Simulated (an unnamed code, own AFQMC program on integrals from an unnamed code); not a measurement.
**B₂H₂ (triplet): AFQMC on the coupled-cluster ladder at distance B1–B2 = 1.585 Å, 6-31G**

How near does AFQMC come to the top of the ladder for B₂H₂ (triplet)?

Program: unnamed code, Gaussian basis, and an in-house AFQMC program on its integrals; all values are calculated. Level of theory: 6-31G, frozen cores. These are calculated values, not measurements.

To be run: Full CI; PBE (unrestricted); r2SCAN (unrestricted); PBE0 (unrestricted); B3LYP (unrestricted); wB97M-V (unrestricted); B2PLYP (unrestricted); CCSD(T) on UHF; Full CI; Full CI (quintet); CCSDT(Q) on UHF; CCSDTQ on UHF; Phaseless AFQMC, CISD trial on UHF; Phaseless AFQMC, single-determinant trial on UHF; Free-projection AFQMC, CISD trial on UHF; Free-projection AFQMC, CISD trial on UHF; Phaseless AFQMC, CISD trial on UHF.

1 further run of the same task is left out (it didn't finish).

**1. The geometry**

The geometry derives from a PBE0/def2-TZVP stationary point (not a proven minimum). One bond is set to the value named and the two fragments are kept rigid.

4 atoms, charge 0, spin multiplicity 3.

Atoms are counted from 1 here; the program's logs count them from 0.

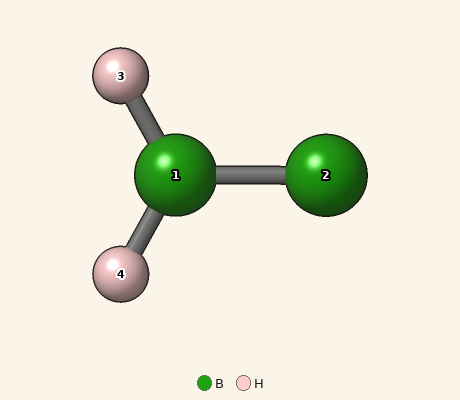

The geometry (boron green, hydrogen pink); atoms are numbered from 1 in the order of the file.

**2. Full CI**

The input, in.yaml:

```yaml
crystal:
  periodic: [false, false, false]
  atoms:
    - {symbol: B, position_ang: [0.000000, 0.000000, 0.675628]}
    - {symbol: B, position_ang: [0.000000, 0.000000, -0.909454]}
    - {symbol: H, position_ang: [0.000000, 1.047868, 1.253990]}
    - {symbol: H, position_ang: [0.000000, -1.047868, 1.253990]}
basis:
  gaussian: {orbitals: 6-31G}
magnetization: {spin_polarized: false, initial_magnetization: 2}
correlation: {method: fci, electrons: outside_noble_gas}
```

Started as:

```console
dft run in.yaml --threads 1 --pin off --events-out ev --progress --plain --max-ram 24576MiB --backend cuda --devices 0, --max-vram 18GiB
```

Standard output:

```text
Functional definition: HF
  name "HF"
  cite "Fock, Z. Phys. 61, 126 (1930) doi:10.1007/BF01340294"
  parent pbe
  exchange = exact_x
  correlation = 0
505 factors; integrals over basis functions are off by at most 1.9e-7 eV
mean field evaluation 1: about -1369.0562 eV, gradient 1.1e1 eV
mean field evaluation 2: about -1369.0577 eV, gradient 1.1e1 eV
mean field evaluation 4: about -1370.4683 eV, gradient 2.2e0 eV
mean field evaluation 8: about -1370.6591 eV, gradient 1.6e-1 eV
mean field evaluation 16: about -1369.8718 eV, gradient 2.7e0 eV
mean field -1370.65938316 eV, -50.3708032648 hartree, gradient 2.8e-6 eV, S^2 2.000000; 2 other end points of the search recorded, 0 dependent functions left out
mean field evaluation 32: about -1369.8664 eV, gradient 2.7e0 eV
2 core orbitals not correlated: weight in the atoms' cores, before any rotation towards them, 1.000 or more for the frozen orbitals, at most 0.000 for the correlated occupied ones
reference -1370.65938316 eV, -50.3708032648 hartree; 5, 3 occupied and 15, 17 virtual orbitals, 505 factors
state -1373.48579373 eV, -50.4746719374 hartree
Total energy: -1373.48579373 eV, -50.4746719374 hartree
```

Wall time 10 s (1 × NVIDIA H100 80GB HBM3 with 1 thread of AMD EPYC 7R13 (Zen 3), shared host); peak host memory 1.5 GiB.

From the report: 5,855,680 determinants, symmetry B1.

**3. PBE (unrestricted)**

in.yaml: that of step 2 with these lines changed.

```diff
@@ -9,3 +9,4 @@
   gaussian: {orbitals: 6-31G}
-magnetization: {spin_polarized: false, initial_magnetization: 2}
-correlation: {method: fci, electrons: outside_noble_gas}
+magnetization: {spin_polarized: true, initial_magnetization: 2}
+hamiltonian: {xc: {name: PBE}}
+output: {orbitals: {seedname: orbitals}}
```

Started as:

```console
dft run in.yaml --threads 1 --pin off --events-out ev --progress --plain --max-ram 8192MiB --backend cpu
```

Standard output:

```text
Functional definition: PBE
  name "PBE"
  cite "Perdew, Burke & Ernzerhof, Phys. Rev. Lett. 77, 3865 (1996) doi:10.1103/PhysRevLett.77.3865"
  parent pbe
  parameter kappa = 0.804
  parameter beta = 0.06672455060314922
  exchange = pbe_x(kappa = kappa, mu = beta*pi^2/3)
  correlation = pbe_c(beta = beta)
316 factors; integrals over basis functions are off by at most 2.6e-4 eV
mean field evaluation 1: about -1374.7895 eV, gradient 1.8e1 eV
mean field evaluation 2: about -1365.7880 eV, gradient 3.7e1 eV
mean field evaluation 4: about -1377.3772 eV, gradient 1.7e0 eV
mean field evaluation 8: about -1377.3942 eV, gradient 1.9e-2 eV
mean field -1377.39424320 eV, -50.6183048063 hartree, gradient 8.8e-6 eV, S^2 2.003059; 0 other end points of the search recorded, 0 dependent functions left out
reference -1377.39427005 eV, -50.6183057931 hartree; 7, 5 occupied and 15, 17 virtual orbitals, 316 factors
Total energy: -1377.39427005 eV, -50.6183057931 hartree
```

Wall time 0.36 s (1 thread of AMD EPYC 7R13 (Zen 3), shared host); peak memory 1.5 GiB.

From the report: ⟨S²⟩ of the determinant 2.003 (pure triplet: 2.00).

**4. r2SCAN (unrestricted)**

in.yaml: that of step 3 with these lines changed.

```diff
@@ -10,3 +10,2 @@
 magnetization: {spin_polarized: true, initial_magnetization: 2}
-hamiltonian: {xc: {name: PBE}}
-output: {orbitals: {seedname: orbitals}}
+hamiltonian: {xc: {name: r2SCAN}}
```

Same command.

Standard output:

```text
Functional definition: r2SCAN
  name "r2SCAN"
  cite "Furness, Kaplan, Ning, Perdew & Sun, J. Phys. Chem. Lett. 11, 8208 (2020) doi:10.1021/acs.jpclett.0c02405"
  cite "Furness, Kaplan, Ning, Perdew & Sun, J. Phys. Chem. Lett. 11, 9248 (2020) doi:10.1021/acs.jpclett.0c03077"
  parent r2scan
  parameter k0 = 0.174
  parameter k1 = 0.065
  parameter a1 = 4.9479
  exchange = r2scan_x(k0 = k0, k1 = k1, a1 = a1)
  correlation = r2scan_c
316 factors; integrals over basis functions are off by at most 2.6e-4 eV
mean field evaluation 1: about -1376.9124 eV, gradient 1.6e1 eV
mean field evaluation 2: about -1373.3243 eV, gradient 2.5e1 eV
mean field evaluation 4: about -1378.9562 eV, gradient 9.2e-1 eV
mean field evaluation 8: about -1378.9552 eV, gradient 4.2e-3 eV
mean field -1378.95516555 eV, -50.6756676447 hartree, gradient 3.0e-5 eV, S^2 2.004051; 0 other end points of the search recorded, 0 dependent functions left out
reference -1378.95517232 eV, -50.6756678932 hartree; 7, 5 occupied and 15, 17 virtual orbitals, 316 factors
Total energy: -1378.95517232 eV, -50.6756678932 hartree
```

It took 0.73 s on 1 thread of AMD EPYC 7R13 (Zen 3), shared host; peak memory 1.5 GiB.

From the report: ⟨S²⟩ of the determinant 2.004 (pure triplet: 2.00).

**5. PBE0 (unrestricted)**

in.yaml: that of step 4 with these lines changed.

```diff
@@ -10,2 +10,3 @@
 magnetization: {spin_polarized: true, initial_magnetization: 2}
-hamiltonian: {xc: {name: r2SCAN}}
+hamiltonian: {xc: {name: PBE0}}
+output: {orbitals: {seedname: orbitals}}
```

Same command.

Standard output:

```text
Functional definition: PBE0
  name "PBE0"
  cite "Adamo & Barone, J. Chem. Phys. 110, 6158 (1999) doi:10.1063/1.478522"
  cite "Perdew, Burke & Ernzerhof, Phys. Rev. Lett. 77, 3865 (1996) doi:10.1103/PhysRevLett.77.3865"
  parent pbe
  parameter a = 0.25
  parameter kappa = 0.804
  parameter beta = 0.06672455060314922
  exchange = (1 - a)*pbe_x(kappa = kappa, mu = beta*pi^2/3) + a*exact_x
  correlation = pbe_c(beta = beta)
316 factors; integrals over basis functions are off by at most 2.6e-4 eV
mean field evaluation 1: about -1376.1850 eV, gradient 1.4e1 eV
mean field evaluation 2: about -1375.6589 eV, gradient 1.6e1 eV
mean field evaluation 4: about -1377.7991 eV, gradient 5.3e-1 eV
mean field evaluation 8: about -1377.7983 eV, gradient 5.0e-3 eV
mean field -1377.79833019 eV, -50.6331547292 hartree, gradient 4.0e-5 eV, S^2 2.002686; 0 other end points of the search recorded, 0 dependent functions left out
reference -1377.79835028 eV, -50.6331554677 hartree; 7, 5 occupied and 15, 17 virtual orbitals, 316 factors
Total energy: -1377.79835028 eV, -50.6331554677 hartree
```

Run time: 0.36 s. Hardware: 1 thread of AMD EPYC 7R13 (Zen 3), shared host; peak memory 1.5 GiB.

From the report: ⟨S²⟩ of the determinant 2.003 (pure triplet: 2.00).

**6. B3LYP (unrestricted)**

in.yaml: that of step 5 with these lines changed.

```diff
@@ -10,3 +10,2 @@
 magnetization: {spin_polarized: true, initial_magnetization: 2}
-hamiltonian: {xc: {name: PBE0}}
-output: {orbitals: {seedname: orbitals}}
+hamiltonian: {xc: {name: B3LYP}}
```

Same command.

Standard output, shortened:

```text
Functional definition: B3LYP
  name "B3LYP"
  cite "Stephens, Devlin, Chabalowski & Frisch, J. Phys. Chem. 98, 11623 (1994) doi:10.1021/j100096a001"
  cite "Becke, Phys. Rev. A 38, 3098 (1988) doi:10.1103/PhysRevA.38.3098"
  cite "Lee, Yang & Parr, Phys. Rev. B 37, 785 (1988) doi:10.1103/PhysRevB.37.785"
  cite "Vosko, Wilk & Nusair, Can. J. Phys. 58, 1200 (1980) doi:10.1139/p80-159"
[...]
316 factors; integrals over basis functions are off by at most 2.6e-4 eV
[...]
mean field -1380.12627056 eV, -50.7187049600 hartree, gradient 3.7e-5 eV, S^2 2.001936; 0 other end points of the search recorded, 0 dependent functions left out
reference -1380.12646034 eV, -50.7187119341 hartree; 7, 5 occupied and 15, 17 virtual orbitals, 316 factors
Total energy: -1380.12646034 eV, -50.7187119341 hartree
```

Wall time 0.36 s (1 thread of AMD EPYC 7R13 (Zen 3), shared host); peak memory 1.5 GiB.

From the report: ⟨S²⟩ of the determinant 2.002 (pure triplet: 2.00).

**7. wB97M-V (unrestricted)**

in.yaml: that of step 6 with these lines changed.

```diff
@@ -10,2 +10,3 @@
 magnetization: {spin_polarized: true, initial_magnetization: 2}
-hamiltonian: {xc: {name: B3LYP}}
+hamiltonian: {xc: {name: wB97M-V}}
+output: {orbitals: {seedname: orbitals}}
```

Launched as before.

Standard output, shortened:

```text
Functional definition: wB97M-V
  name "wB97M-V"
  cite "Mardirossian & Head-Gordon, J. Chem. Phys. 144, 214110 (2016) doi:10.1063/1.4952647"
  cite "Becke, J. Chem. Phys. 107, 8554 (1997) doi:10.1063/1.475007"
  cite "Vydrov & Van Voorhis, J. Chem. Phys. 133, 244103 (2010) doi:10.1063/1.3521275"
  # Of w^i u^j: cxij and so on, Table III.
[...]
  gx(w, u) = 1 - cx + cx01*u + cx10*w
  gss(w, u) = css00 + css04*u^4 + css10*w + css20*w^2 + css43*w^4*u^3
  gos(w, u) = cos00 + cos10*w + (cos20 + cos21*u)*w^2 + (cos60 + cos61*u)*w^6
[...]
      + integral(e_c_pw_mod_opposite_spin*gos(b97_w_opposite, b97_u_opposite)) + vv10(b, c)
316 factors; integrals over basis functions are off by at most 2.6e-4 eV
104 factors; integrals over basis functions are off by at most 4.3e-6 eV
[...]
mean field -1378.75836249 eV, -50.6684352654 hartree, gradient 8.9e-5 eV, S^2 2.002197; 0 other end points of the search recorded, 0 dependent functions left out
reference -1378.75838742 eV, -50.6684361817 hartree; 7, 5 occupied and 15, 17 virtual orbitals, 316 factors
Total energy: -1378.75838742 eV, -50.6684361817 hartree
```

Run time: 1.1 s. Hardware: 1 thread of AMD EPYC 7R13 (Zen 3), shared host; peak memory 1.5 GiB.

From the report: ⟨S²⟩ of the determinant 2.002 (pure triplet: 2.00).

**8. B2PLYP (unrestricted)**

in.yaml: that of step 7 with these lines changed.

```diff
@@ -10,3 +10,3 @@
 magnetization: {spin_polarized: true, initial_magnetization: 2}
-hamiltonian: {xc: {name: wB97M-V}}
-output: {orbitals: {seedname: orbitals}}
+hamiltonian: {xc: {name: B2PLYP}}
+correlation: {electrons: outside_noble_gas}
```

The command is unchanged.

Standard output, shortened:

```text
Functional definition: B2PLYP
  name "B2PLYP"
  cite "Grimme, J. Chem. Phys. 124, 034108 (2006) doi:10.1063/1.2148954"
  cite "Becke, Phys. Rev. A 38, 3098 (1988) doi:10.1103/PhysRevA.38.3098"
  cite "Lee, Yang & Parr, Phys. Rev. B 37, 785 (1988) doi:10.1103/PhysRevB.37.785"
[...]
316 factors; integrals over basis functions are off by at most 2.6e-4 eV
[...]
mean field -1376.79891549 eV, -50.5964269163 hartree, gradient 2.7e-6 eV, S^2 2.002169; 0 other end points of the search recorded, 0 dependent functions left out
2 core orbitals not correlated: weight in the atoms' cores, before any rotation towards them, 1.000 or more for the frozen orbitals, at most 0.000 for the correlated occupied ones
reference -1376.79903511 eV, -50.5964313125 hartree; 5, 3 occupied and 15, 17 virtual orbitals, 316 factors
second order -2.70619963 eV of doubles, -0.00000000 eV of singles
Total energy: -1377.52970901 eV, -50.6232830831 hartree
```

Wall time 0.42 s (1 thread of AMD EPYC 7R13 (Zen 3), shared host); peak memory 1.5 GiB.

From the report: ⟨S²⟩ of the determinant 2.002 (pure triplet: 2.00).

**9. CCSD(T) on UHF**

in.yaml: that of step 8 with these lines changed.

```diff
@@ -10,3 +10,2 @@
 magnetization: {spin_polarized: true, initial_magnetization: 2}
-hamiltonian: {xc: {name: B2PLYP}}
-correlation: {electrons: outside_noble_gas}
+correlation: {method: ccsd_t, electrons: outside_noble_gas, hamiltonian_folder: ham}
```

Started as:

```console
dft run in.yaml --threads 1 --pin off --events-out ev --progress --plain --max-ram 24576MiB --backend cuda --devices 0, --max-vram 18GiB
```

Standard output, shortened:

```text
Functional definition: HF
  name "HF"
  cite "Fock, Z. Phys. 61, 126 (1930) doi:10.1007/BF01340294"
  parent pbe
[...]
316 factors; integrals over basis functions are off by at most 2.6e-4 eV
[...]
mean field -1370.67574414 eV, -50.3714045198 hartree, gradient 6.6e-6 eV, S^2 2.002683; 4 other end points of the search recorded, 0 dependent functions left out
determinant -1370.67574414 eV, -50.3714045198 hartree, with singles and doubles -1373.38687790 eV, -50.4710368477 hartree
determinant -1369.19337214 eV, -50.3169283535 hartree, with singles and doubles -1371.55578817 eV, -50.4037455414 hartree
determinant -1367.67296777 eV, -50.2610545236 hartree, with singles and doubles -1370.36450587 eV, -50.3599667245 hartree
2 core orbitals not correlated: weight in the atoms' cores, before any rotation towards them, 1.000 or more for the frozen orbitals, at most 0.000 for the correlated occupied ones
reference -1370.67574414 eV, -50.3714045198 hartree; 5, 3 occupied and 15, 17 virtual orbitals, 316 factors
second order -2.01598270 eV of doubles, -0.00000000 eV of singles
cycle   1  -2.71120271 eV  change   -6.9e-5 eV  update   6.2e-4
[...]
cycle   7  -2.71114670 eV  change   -6.1e-6 eV  update   2.5e-6
perturbative correction -0.07006238 eV, -0.0025747449 hartree
Total energy: -1373.45695321 eV, -50.4736120680 hartree
```

It took 6 s on 1 × NVIDIA H100 80GB HBM3 with 1 thread of AMD EPYC 7R13 (Zen 3), shared host; peak host memory 1.5 GiB.

From the report: ⟨S²⟩ of the determinant 2.003 (pure triplet: 2.00); correlation -2.7812 eV; T1 0.030; largest double amplitude 0.07.

This run also writes the integrals to the folder ham.

**10. Full CI**

The input, in.yaml:

```yaml
hamiltonian:
  integrals:
    folder: ../ham
correlation: {method: fci}
```

Launched as before.

Standard output:

```text
Functional definition: HF
  name "HF"
  cite "Fock, Z. Phys. 61, 126 (1930) doi:10.1007/BF01340294"
  parent pbe
  exchange = exact_x
  correlation = 0
reference -1370.67574414 eV, -50.3714045198 hartree; 5, 3 occupied and 15, 17 virtual orbitals, 316 factors
state -1373.48597355 eV, -50.4746785456 hartree
Total energy: -1373.48597355 eV, -50.4746785456 hartree
```

Run time: 16 s. Hardware: 1 × NVIDIA H100 80GB HBM3 with 1 thread of AMD EPYC 7R13 (Zen 3), shared host; peak host memory 1.5 GiB.

From the report: 4,419,008 determinants.

**11. Full CI (quintet)**

The input, in.yaml:

```yaml
crystal:
  periodic: [false, false, false]
  atoms:
    - {symbol: B, position_ang: [0.000000, 0.000000, 0.675628]}
    - {symbol: B, position_ang: [0.000000, 0.000000, -0.909454]}
    - {symbol: H, position_ang: [0.000000, 1.047868, 1.253990]}
    - {symbol: H, position_ang: [0.000000, -1.047868, 1.253990]}
basis:
  gaussian: {orbitals: 6-31G}
magnetization: {spin_polarized: false, initial_magnetization: 4}
correlation: {method: fci, electrons: outside_noble_gas}
```

Launched as before.

Standard output, shortened:

```text
Functional definition: HF
  name "HF"
  cite "Fock, Z. Phys. 61, 126 (1930) doi:10.1007/BF01340294"
  parent pbe
[...]
507 factors; integrals over basis functions are off by at most 1.6e-7 eV
[...]
mean field -1366.18828672 eV, -50.2064935014 hartree, gradient 1.8e-6 eV, S^2 6.000000; 6 other end points of the search recorded, 0 dependent functions left out
[...]
determinant -1366.18828672 eV, -50.2064935014 hartree, with singles and doubles -1368.45057876 eV, -50.2896312002 hartree
determinant -1364.80849905 eV, -50.1557872397 hartree, with singles and doubles -1367.47560781 eV, -50.2538016788 hartree
2 core orbitals not correlated: weight in the atoms' cores, before any rotation towards them, 1.000 or more for the frozen orbitals, at most 0.000 for the correlated occupied ones
reference -1366.18828672 eV, -50.2064935014 hartree; 6, 2 occupied and 14, 18 virtual orbitals, 507 factors
state -1368.52383561 eV, -50.2923233399 hartree
Total energy: -1368.52383561 eV, -50.2923233399 hartree
```

Wall time 19 s (1 × NVIDIA H100 80GB HBM3 with 1 thread of AMD EPYC 7R13 (Zen 3), shared host); peak host memory 1.5 GiB.

From the report: 1,851,648 determinants, symmetry A2.

**12. CCSDT(Q) on UHF**

in.yaml: that of step 11 with these lines changed.

```diff
@@ -9,3 +9,3 @@
   gaussian: {orbitals: 6-31G}
-magnetization: {spin_polarized: false, initial_magnetization: 4}
-correlation: {method: fci, electrons: outside_noble_gas}
+magnetization: {spin_polarized: true, initial_magnetization: 2}
+correlation: {method: ccsdt_q, electrons: outside_noble_gas}
```

The command is unchanged.

Standard output, shortened:

```text
Functional definition: HF
  name "HF"
  cite "Fock, Z. Phys. 61, 126 (1930) doi:10.1007/BF01340294"
  parent pbe
[...]
505 factors; integrals over basis functions are off by at most 1.9e-7 eV
[...]
mean field -1370.67578262 eV, -50.3714059340 hartree, gradient 6.6e-6 eV, S^2 2.002683; 2 other end points of the search recorded, 0 dependent functions left out
determinant -1370.67578262 eV, -50.3714059340 hartree, with singles and doubles -1373.38692243 eV, -50.4710384843 hartree
determinant -1369.19337938 eV, -50.3169286195 hartree, with singles and doubles -1371.55580340 eV, -50.4037461011 hartree
determinant -1367.67300227 eV, -50.2610557914 hartree, with singles and doubles -1370.36454269 eV, -50.3599680773 hartree
2 core orbitals not correlated: weight in the atoms' cores, before any rotation towards them, 1.000 or more for the frozen orbitals, at most 0.000 for the correlated occupied ones
reference -1370.67578262 eV, -50.3714059340 hartree; 5, 3 occupied and 15, 17 virtual orbitals, 505 factors
second order -2.01601041 eV of doubles, -0.00000000 eV of singles
cycle   1  -2.43756985 eV  change   -4.2e-1 eV  update   6.4e-2
[...]
cycle  17  -2.80687541 eV  change    4.3e-7 eV  update   3.6e-7
perturbative correction -0.00277528 eV, -0.0001019895 hartree
Total energy: -1373.48543331 eV, -50.4746586921 hartree
```

It took 10 s on 1 × NVIDIA H100 80GB HBM3 with 1 thread of AMD EPYC 7R13 (Zen 3), shared host; peak host memory 1.5 GiB.

From the report: ⟨S²⟩ of the determinant 2.003 (pure triplet: 2.00); correlation -2.8097 eV; T1 0.033; largest double amplitude 0.08.

**13. CCSDTQ on UHF**

in.yaml: that of step 12 with these lines changed.

```diff
@@ -10,2 +10,2 @@
 magnetization: {spin_polarized: true, initial_magnetization: 2}
-correlation: {method: ccsdt_q, electrons: outside_noble_gas}
+correlation: {method: ccsdtq, electrons: outside_noble_gas}
```

The command is unchanged.

Standard output, shortened:

```text
Functional definition: HF
  name "HF"
  cite "Fock, Z. Phys. 61, 126 (1930) doi:10.1007/BF01340294"
  parent pbe
[...]
505 factors; integrals over basis functions are off by at most 1.9e-7 eV
[...]
mean field -1370.67578262 eV, -50.3714059340 hartree, gradient 6.6e-6 eV, S^2 2.002683; 2 other end points of the search recorded, 0 dependent functions left out
determinant -1370.67578262 eV, -50.3714059340 hartree, with singles and doubles -1373.38692243 eV, -50.4710384843 hartree
determinant -1369.19337938 eV, -50.3169286195 hartree, with singles and doubles -1371.55580340 eV, -50.4037461011 hartree
determinant -1367.67300227 eV, -50.2610557914 hartree, with singles and doubles -1370.36454269 eV, -50.3599680773 hartree
2 core orbitals not correlated: weight in the atoms' cores, before any rotation towards them, 1.000 or more for the frozen orbitals, at most 0.000 for the correlated occupied ones
reference -1370.67578262 eV, -50.3714059340 hartree; 5, 3 occupied and 15, 17 virtual orbitals, 505 factors
second order -2.01601041 eV of doubles, -0.00000000 eV of singles
cycle   1  -2.43756985 eV  change   -4.2e-1 eV  update   6.4e-2
[...]
cycle  19  -2.81011557 eV  change    2.4e-7 eV  update   3.1e-7
Total energy: -1373.48589819 eV, -50.4746757763 hartree
```

It took 21 s on 1 × NVIDIA H100 80GB HBM3 with 1 thread of AMD EPYC 7R13 (Zen 3), shared host; peak host memory 1.5 GiB.

From the report: ⟨S²⟩ of the determinant 2.003 (pure triplet: 2.00); correlation -2.8101 eV; T1 0.033; largest double amplitude 0.08.

(Part 1 of 2 ends here.)
